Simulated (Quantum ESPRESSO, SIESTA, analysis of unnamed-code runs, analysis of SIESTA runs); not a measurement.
# Levels of V_Ca in CaF2 (Fm-3m), rung by rung (SIESTA), part 3 of 3

We place the charge-transition levels of V_Ca in CaF2 (Fm-3m) with atom-centred orbitals, then repeat the energies at other levels of method to see what holds. Model: a cell of 81 host atoms with 1 Ca taken out.

SIESTA 5.4.2; SIESTA numerical-orbital DFT, PBEsol, DZP basis, PseudoDojo 0.4.1 potentials converted to PSML; charged supercells in a uniform background, point-charge correction with alignment at far sites.

So far. Step 2 (Band edges): The gap at this level is 6.52 eV. Step 3 (Relaxing each charge state): Against the host's sites the lattice moves most at charge −2 (0.30 Å); the smallest move among the states is 0.15 Å.

## Step 4: Corrections and levels

A charged cell interacts with its images and the background. The point-charge term, screened by the static dielectric constant, takes that out, and the potential far from the defect is aligned with the host's.

By state, in eV; the first energy still holds the atoms taken out or put in:

| charge | moment (μB) | energy over the host, electrons at the valence top | point-charge term | potential shift at far sites | its spread | correction |
| --- | --- | --- | --- | --- | --- | --- |
| −2 | 0 | 1064.67 | 0.987 | 0.000 | 0.066 | 0.987 |
| −1 | 1 | 1064.20 | 0.247 | -0.015 | 0.033 | 0.262 |
| 0 | 0 | 1064.18 | 0.000 | - | - | 0.000 |
| 0 | 2 | 1064.06 | 0.000 | - | - | 0.000 |
| +1 | 1 | 1064.14 | 0.247 | -0.114 | 0.041 | 0.133 |
| +1 | 3 | 1064.08 | 0.247 | -0.108 | 0.038 | 0.139 |

Potentials at atomic sites for charge −2, some of the atoms; distances and the model charge refer to the site on which the defect was built:

| atom | distance from that site (Å) | potential less the host's (eV) | point-charge model (eV) |
| --- | --- | --- | --- |
| F71 | 2.668 | 0.902 | 0.395 |
| Ca52 | 3.859 | 0.103 | 0.036 |
| Ca7 | 3.865 | 0.101 | 0.035 |
| F53 | 4.618 | -0.036 | -0.079 |
| F9 | 4.621 | -0.033 | -0.079 |
| F30 | 4.624 | -0.035 | -0.079 |
| Ca22 | 5.527 | -0.148 | -0.167 |
| F2 | 6.004 | -0.052 | -0.138 |
| Ca10 | 6.746 | -0.227 | -0.167 |
| F3 | 7.162 | -0.251 | -0.204 |

Over the charge states the far sites scatter by a standard deviation of up to 0.07 eV about the model once its mean shift is taken off, which is the uncertainty of the alignment.

So at this level: (+1/0) at -0.16 eV (-0.02 without the correction), (0/−1) at 0.40 eV (0.14 without the correction) and (−1/−2) at 1.20 eV (0.47 without the correction), in a gap of 6.52 eV. (+1/0) lies outside the gap, so the charge beyond is not the lowest at any Fermi level in the gap, within the error of the correction.

## Step 5: SIESTA, PBEsol, DZP, energy shift 0.005 Ry, with orbitals at the vacancy, 2×2×2

The k-points change from one point at (¼, ¼, ¼) to 2×2×2 shifted by half a step on the same structures. A defect state disperses through its periodic images, and a carrier in a host band fills it differently at other k-points; both move the energies of the states that hold these electrons.

Contents of defect.fdf:

```
SystemName                      Ca13F27
SystemLabel                     defect
NumberOfSpecies                 3
NumberOfAtoms                   81
%block ChemicalSpeciesLabel
  1   20 Ca
  2    9 F
  3  -20 Ca_ghost
%endblock ChemicalSpeciesLabel
LatticeConstant                 1.0 Ang
%block LatticeVectors
     0.000474000     8.266131000     8.266131000
     8.266131000     0.000474000     8.266131000
     8.266131000     8.266131000     0.000474000
%endblock LatticeVectors
AtomicCoordinatesFormat         Fractional
%block AtomicCoordinatesAndAtomicSpecies
     0.001069166    -0.001133684     0.000660003  1
     0.250475217     0.249536514     0.250060247  2
     0.084006157     0.080629777     0.083956918  2
[... 29 atom lines left out ...]
     0.416729399     0.083151076     0.416686692  2
[... 2 atom lines left out ...]
     0.412927785     0.079681922     0.754508133  2
[... 5 atom lines left out ...]
     0.412635670     0.421457110     0.413104356  2
[... 3 atom lines left out ...]
     0.332683935     0.667264719     0.000900872  1
[... 17 atom lines left out ...]
     0.666761903     0.333292464    -0.002969977  1
[... 7 atom lines left out ...]
     0.665624715     0.667130826     0.000232115  1
[... 8 atom lines left out ...]
     0.666666667     0.333333333     0.666666667  3
%endblock AtomicCoordinatesAndAtomicSpecies
%block kgrid.MonkhorstPack
    2   0   0  0.50
    0   2   0  0.50
    0   0   2  0.50
%endblock kgrid.MonkhorstPack
XC.Functional                   GGA
XC.Authors                      PBEsol
PAO.BasisSize                   DZP
PAO.EnergyShift                 0.005 Ry
Mesh.Cutoff                     300 Ry
NetCharge                       -2.0
OccupationFunction              FD
ElectronicTemperature           0.01 eV
MaxSCFIterations                150
SCF.MustConverge                true
SCF.Mixer.Method                Pulay
SCF.Mixer.Weight                0.2
SCF.Mixer.History               10
SCF.DM.Tolerance                1.0e-4
SCF.H.Tolerance                 1.0e-3 eV
WriteForces                     true
Charge.Mulliken                 end
SaveRho                         true
SaveElectrostaticPotential      true
Charge.Hirshfeld                end
Charge.Voronoi                  end
```

Started as:

```console
OMP_NUM_THREADS=1 siesta defect.fdf > defect.out
```

Output:

```text
Version         : 5.4.2

                           ***********************
                           *  WELCOME TO SIESTA  *
                           ***********************

[...]
reinit: Reading from file defect.fdf

reinit: -----------------------------------------------------------------------
reinit: System Name: Ca13F27
reinit: -----------------------------------------------------------------------
reinit: System Label: defect
reinit: -----------------------------------------------------------------------

initatom: Reading input for the pseudopotentials and atomic orbitals ----------
Species number:   1 Atomic number:   20 Label: Ca
Species number:   2 Atomic number:    9 Label: F
Species number:   3 Atomic number:  -20 Label: Ca_ghost (floating PAOs)

[... pseudopotential checks and orbital generation ...]

prinput: Basis input

PAO.BasisType split

%block ChemicalSpeciesLabel
    1   20 Ca                      # Species index, atomic number, species label
    2    9 F                       # Species index, atomic number, species label
    3  -20 Ca_ghost                # Species index, atomic number, species label
%endblock ChemicalSpeciesLabel

%block PAO.Basis                 # Define Basis set
# WARNING: This information might be incomplete!
Ca                    4                    # Species label, number of l-shells
 n=3   0   1                         # n, l, Nzeta
   3.400
   1.000
 n=4   0   2                         # n, l, Nzeta
   9.113      6.702
   1.000      1.000
 n=3   1   1                         # n, l, Nzeta
   3.897
[...]
F                     2                    # Species label, number of l-shells
[...]
3.462      2.100
[...]
2    0.003015   -0.004328   -0.001904
     3   -0.006697    0.019945    0.004893
[...]
80    0.001470    0.017147    0.007433
    81   -0.000702    0.001944    0.000275
   Tot   -0.004812   -0.071793   -0.001865
   Max    0.033132
   Res    0.010434    sqrt( Sum f_i^2 / 3N )
   Max    0.033132    constrained
[...]
Stress tensor Voigt[x,y,z,yz,xz,xy] (kbar):        0.46        0.31        0.38       -0.09       -0.13       -0.13
(Free)E + p*V (eV/cell)   -63575.1907
Target enthalpy (eV/cell)   -63574.9205
[...]
siesta: Final energy (eV):
siesta:  Band Struct. =  -13506.461065
siesta:       Kinetic =   33256.492475
siesta:       Hartree =   17303.233220
siesta:         Exch. =  -12301.452099
siesta:         Corr. =    -898.988960
siesta:   Exch.-corr. =  -13200.441059
siesta:  Ion-electron =  -67324.390593
siesta:       Ion-ion =  -33609.814557
siesta:         Total =  -63574.920514
siesta:         Fermi =      -4.216782
[...]
siesta: Stress tensor (static) (eV/Ang**3):
siesta:     0.000290   -0.000079   -0.000083
siesta:    -0.000079    0.000191   -0.000055
siesta:    -0.000083   -0.000055    0.000237
[...]
siesta: Cell volume =       1129.534472 Ang**3
[...]
siesta: Pressure (static):
siesta:                Solid            Molecule  Units
siesta:          -0.00000261         -0.00000432  Ry/Bohr**3
siesta:          -0.00023921         -0.00039656  eV/Ang**3
siesta:          -0.38326368         -0.63536344  kBar
[...]
mulliken: Qtot =      640.000

Mulliken Atomic Populations:
Atom #   charge [q] valence [e]  Species
     1     1.290388    8.709612  Ca
     2    -0.644581    7.644581  F
     3    -0.657577    7.657577  F
     4     1.290668    8.709332  Ca
     5    -0.644714    7.644714  F
[...]
7     1.285719    8.714281  Ca
[...]
75     1.286031    8.713969  Ca
[...]
78     1.285697    8.714303  Ca
    79    -0.655343    7.655343  F
    80    -0.644372    7.644372  F
    81     9.700832    0.299168  Ca_ghost
 Total     8.000000

[...]
Job completed
```

Hardware: 1 MPI rank of Arm Neoverse V1, shared host.

On the kept structures the largest force at this level is 0.05 eV/Å, so they are close to rest here too.

At charge 0 (moment 2 μB), +1 (moment 1 μB) and +1 (moment 3 μB) filled and empty levels, counted over both spins and all k-points, touch or overlap: the last carrier shares a level or a band, or the held moment keeps an electron of one spin above an empty level of the other.

By state, in eV; the first energy still holds the atoms taken out or put in:

| charge | moment (μB) | energy over the host, electrons at the valence top | point-charge term | potential shift at far sites | its spread | correction |
| --- | --- | --- | --- | --- | --- | --- |
| −2 | 0 | 1064.68 | 0.987 | -0.001 | 0.066 | 0.989 |
| −1 | 1 | 1064.19 | 0.247 | -0.019 | 0.034 | 0.265 |
| 0 | 0 | 1064.14 | 0.000 | - | - | 0.000 |
| 0 | 2 | 1064.05 | 0.000 | - | - | 0.000 |
| +1 | 1 | 1064.12 | 0.247 | -0.118 | 0.041 | 0.129 |
| +1 | 3 | 1064.08 | 0.247 | -0.112 | 0.037 | 0.135 |

Against the first level the gap goes from 6.52 to 6.52 eV, and the level that moves most, (−1/−2), from 1.20 to 1.20 eV. Both gaps come from the dense mesh of the unit cell, so this step does not test the gap.

## Step 6: SIESTA, PBEsol, DZP, energy shift 0.02 Ry, with orbitals at the vacancy, k = ¼

The orbitals' energy shift goes from 0.005 to 0.02 Ry on the same structures. A larger shift confines the orbitals more: the run is cheaper, and the tails that carry anions and vacancy electrons are cut.

defect.fdf: that of step 5 with these lines changed.

```diff
@@ -36,5 +36,5 @@
 %block kgrid.MonkhorstPack
-    2   0   0  0.50
-    0   2   0  0.50
-    0   0   2  0.50
+    1   0   0  0.25
+    0   1   0  0.25
+    0   0   1  0.25
 %endblock kgrid.MonkhorstPack
@@ -43,3 +43,3 @@
 PAO.BasisSize                   DZP
-PAO.EnergyShift                 0.005 Ry
+PAO.EnergyShift                 0.02 Ry
 Mesh.Cutoff                     300 Ry
```

Output:

```text
Version         : 5.4.2

                           ***********************
                           *  WELCOME TO SIESTA  *
                           ***********************

[...]
reinit: Reading from file defect.fdf

reinit: -----------------------------------------------------------------------
reinit: System Name: Ca13F27
reinit: -----------------------------------------------------------------------
reinit: System Label: defect
reinit: -----------------------------------------------------------------------

initatom: Reading input for the pseudopotentials and atomic orbitals ----------
Species number:   1 Atomic number:   20 Label: Ca
Species number:   2 Atomic number:    9 Label: F
Species number:   3 Atomic number:  -20 Label: Ca_ghost (floating PAOs)

[... pseudopotential checks and orbital generation ...]

prinput: Basis input

PAO.BasisType split

%block ChemicalSpeciesLabel
    1   20 Ca                      # Species index, atomic number, species label
    2    9 F                       # Species index, atomic number, species label
    3  -20 Ca_ghost                # Species index, atomic number, species label
%endblock ChemicalSpeciesLabel

%block PAO.Basis                 # Define Basis set
# WARNING: This information might be incomplete!
Ca                    4                    # Species label, number of l-shells
 n=3   0   1                         # n, l, Nzeta
   2.985
   1.000
 n=4   0   2                         # n, l, Nzeta
   7.641      5.978
   1.000      1.000
 n=3   1   1                         # n, l, Nzeta
   3.360
[...]
F                     2                    # Species label, number of l-shells
[...]
2.973      1.993
[...]
(Free)E + p*V (eV/cell)   -63557.7628
Target enthalpy (eV/cell)   -63493.6842
[...]
siesta: Final energy (eV):
siesta:  Band Struct. =  -12466.960906
siesta:       Kinetic =   33513.811075
siesta:       Hartree =   17484.200340
siesta:         Exch. =  -12343.653662
siesta:         Corr. =    -898.955265
siesta:   Exch.-corr. =  -13242.608927
siesta:  Ion-electron =  -66850.012204
siesta:       Ion-ion =  -34399.074446
siesta:         Total =  -63493.684161
siesta:         Fermi =      -2.701360
[...]
siesta: Atomic forces (eV/Ang):
siesta:      1    0.012254   -0.022093   -0.000251
siesta:      2   -0.001117    0.004744   -0.006461
siesta:      3   -0.002701    0.027914    0.007635
[...]
siesta:     80    0.006391    0.031480    0.010486
siesta:     81   -0.000924    0.003266    0.000542
siesta: ----------------------------------------
siesta:    Tot    0.000419    0.013770   -0.007170
[...]
siesta: Stress tensor (static) (eV/Ang**3):
siesta:     0.056725    0.001021    0.001035
siesta:     0.001021    0.056777    0.001072
siesta:     0.001035    0.001072    0.056688
[...]
siesta: Cell volume =       1129.534472 Ang**3
[...]
siesta: Pressure (static):
siesta:                Solid            Molecule  Units
siesta:          -0.00061787         -0.00062671  Ry/Bohr**3
siesta:          -0.05673013         -0.05754167  eV/Ang**3
siesta:         -90.89168963        -92.19192371  kBar
[...]
mulliken: Qtot =      640.000

Mulliken Atomic Populations:
Atom #   charge [q] valence [e]  Species
     1     0.714657    9.285343  Ca
     2    -0.360797    7.360797  F
     3    -0.376007    7.376007  F
     4     0.714815    9.285185  Ca
     5    -0.360948    7.360948  F
[...]
7     0.728833    9.271167  Ca
[...]
75     0.728477    9.271523  Ca
[...]
78     0.729981    9.270019  Ca
    79    -0.372408    7.372408  F
    80    -0.360548    7.360548  F
    81     9.223987    0.776013  Ca_ghost
 Total     8.000000

[...]
Job completed
```

On the kept structures the largest force at this level is 0.12 eV/Å, so they are close to rest here too.

At charge 0 (moment 2 μB), +1 (moment 1 μB) and +1 (moment 3 μB) filled and empty levels, counted over both spins and all k-points, touch or overlap: the last carrier shares a level or a band, or the held moment keeps an electron of one spin above an empty level of the other.

The kept cell is not at rest at this level: the host stands at -9 GPa, against -0.2 GPa at the first level, which bears on gap and formation energies.

By state, in eV; the first energy still holds the atoms taken out or put in:

| charge | moment (μB) | energy over the host, electrons at the valence top | point-charge term | potential shift at far sites | its spread | correction |
| --- | --- | --- | --- | --- | --- | --- |
| −2 | 0 | 1062.65 | 0.987 | -0.060 | 0.067 | 1.108 |
| −1 | 1 | 1062.16 | 0.247 | -0.067 | 0.032 | 0.314 |
| 0 | 0 | 1062.14 | 0.000 | - | - | 0.000 |
| 0 | 2 | 1061.99 | 0.000 | - | - | 0.000 |
| +1 | 1 | 1062.05 | 0.247 | -0.152 | 0.042 | 0.095 |
| +1 | 3 | 1062.00 | 0.247 | -0.141 | 0.042 | 0.106 |

Against the first level the gap goes from 6.52 to 6.26 eV, and the level that moves most, (0/−1), from 0.40 to 0.49 eV; counted from the conduction bottom it moves by 0.35 eV, so it follows the valence band more closely, by this count alone (no common zero is set between the two levels of method).

## Step 7: Side by side

Gap and levels in eV, each above its own valence top:

| level of method | gap | (+1/0) | (0/−1) | (−1/−2) | runs |
| --- | --- | --- | --- | --- | --- |
| SIESTA, PBEsol, DZP, energy shift 0.005 Ry, with orbitals at the vacancy, k = ¼ | 6.52 | -0.16 | 0.40 | 1.20 | relaxations |
| SIESTA, PBEsol, DZP, energy shift 0.005 Ry, with orbitals at the vacancy, 2×2×2 | 6.52 | -0.16 | 0.41 | 1.20 | single points |
| SIESTA, PBEsol, DZP, energy shift 0.02 Ry, with orbitals at the vacancy, k = ¼ | 6.26 | -0.11 | 0.49 | 1.28 | single points |

Values below zero or above the gap of their row lie outside the gap.

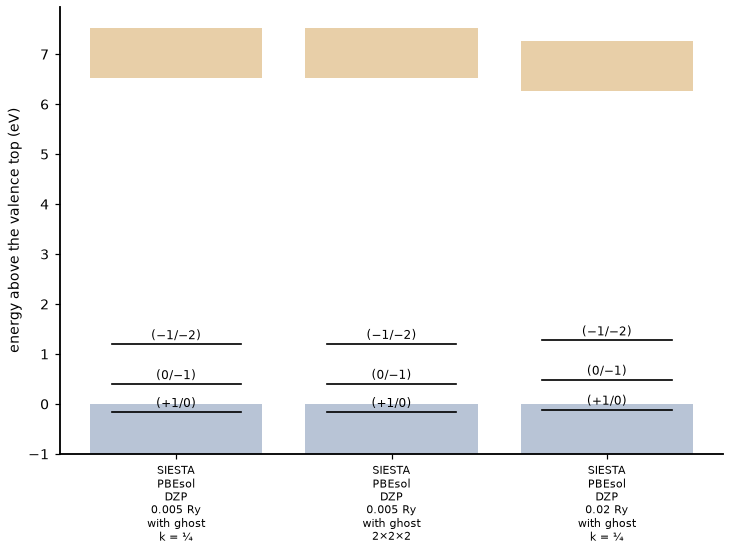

Transition levels between the valence band (below) and the conduction band (above), by level of method.

## Step 8: Summary of results

```json
{"gap of the host (SIESTA, PBEsol)": "6.52 eV", "largest shift of a level that keeps clear of the band edges, SIESTA, PBEsol, DZP, energy shift 0.005 Ry, with orbitals at the vacancy, 2×2×2": "0.01 eV", "largest shift of a level that keeps clear of the band edges, SIESTA, PBEsol, DZP, energy shift 0.02 Ry, with orbitals at the vacancy, k = ¼": "0.09 eV", "level (0/minus 1), SIESTA, PBEsol, DZP, energy shift 0.005 Ry, with orbitals at the vacancy, k = ¼": "0.40 eV above the valence top", "level (minus 1/minus 2), SIESTA, PBEsol, DZP, energy shift 0.005 Ry, with orbitals at the vacancy, k = ¼": "1.20 eV above the valence top", "level (0/minus 1), SIESTA, PBEsol, DZP, energy shift 0.005 Ry, with orbitals at the vacancy, 2×2×2": "0.41 eV above the valence top", "level (minus 1/minus 2), SIESTA, PBEsol, DZP, energy shift 0.005 Ry, with orbitals at the vacancy, 2×2×2": "1.20 eV above the valence top"}
```

What this shows: At the level trusted most (SIESTA, PBEsol, DZP, energy shift 0.005 Ry, with orbitals at the vacancy, 2×2×2) the charge changes at 0.41 eV (0/−1) and 1.20 eV (−1/−2) above the valence top, in a gap of 6.52 eV. Going to PBEsol, DZP, energy shift 0.005 Ry, with orbitals at the vacancy, 2×2×2 moves the levels that keep clear of the band edges by at most 0.01 eV. Going to PBEsol, DZP, energy shift 0.02 Ry, with orbitals at the vacancy, k = ¼ moves the levels that keep clear of the band edges by at most 0.09 eV. (+1/0) reaches a band edge before or after the correction; the carrier may then sit in a band, where the point-charge correction doesn't apply and the value depends on how these k-points fill the band, which is not corrected here. Formation energies are not given at the first level: a reference phase is missing there, or was set aside because this basis describes it badly (a cell off by over 15 % in volume, or a metal left under stress). Only the charges −2, −1, 0 and +1 were placed; others may be stable too. SIESTA's default basis gives Ca no d functions, which their compounds' conduction bands and lattices need. Keep in mind: PBEsol makes the gap too small and tends to spread out bound carriers.

[Logs are printed without paths, hosts, clocks, repeated set-up lines and the standing remarks that a program may print on its own settings, such as how far it seeks lower states.]

[Hosts, paths, dates, database ids (printed as entryN), source tags and the programs' standing remarks are cut or masked in the printed files.]

[For some hosts the program warned that the k-mesh of the response run may be too coarse for force constants and the static dielectric constant; such warnings are not shown here.]

[Charge tables in the logs are Mulliken or Hirshfeld populations, whose sizes and signs can differ; where basis functions stand at a vacancy, SIESTA counts their charge against the missing atom's valence.]

[In relaxation paths of CP2K, step 0 can be the structure after the first move, since the trajectory file begins there, and the last row can be the final structure solved once more.]

[This study's Quantum ESPRESSO runs used version 7.5.]
